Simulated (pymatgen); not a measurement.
# Replacing K by Rb in K₃CoF₆: what the powder lines tell

K₃CoF₆ (space group Fm3̄m, No. 225), a = 8.553 Å (computed by DFT). Kinematic patterns for Mo Kα radiation (0.7107 Å), with 5 %, 30 % and 40 % of the K atoms replaced at random by Rb. Each pattern is scaled to its strongest line.

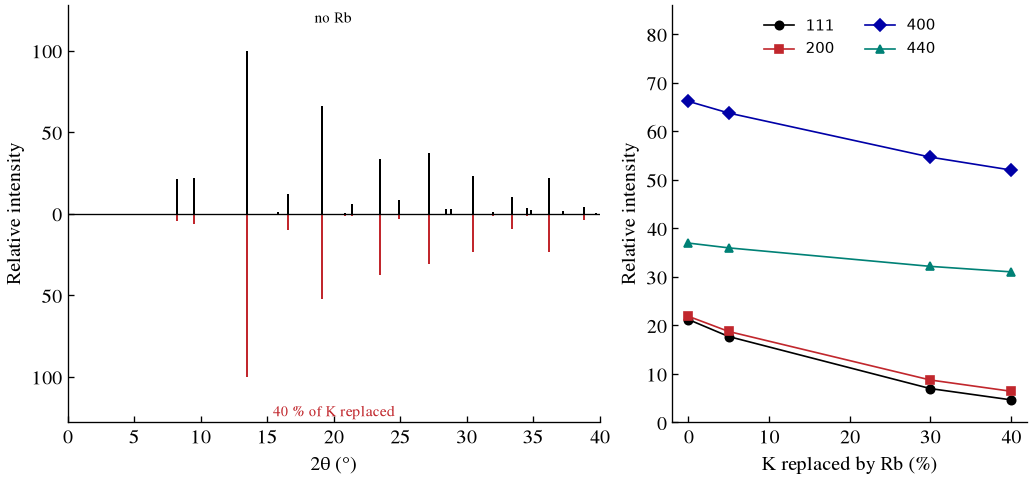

(111) at 8.25° changes most, from 21 % of the strongest line to 5 %. Rb has 37 electrons, K 19, so the site scatters X-rays more strongly, and lines in which it adds to or cancels the other atoms grow or fade. The cell was kept fixed, so the lines stay where they are; in a real solid solution the lattice constants would change too and shift them. The structure is taken as given: this run doesn't tell whether it is the form that the compound takes at room conditions.

Measured cost of the runs behind these results (pymatgen, X-ray powder pattern, K3CoF6): 4 runs, 2.8 to 2.9 s each, on 1 thread of Arm Neoverse N1, shared host.
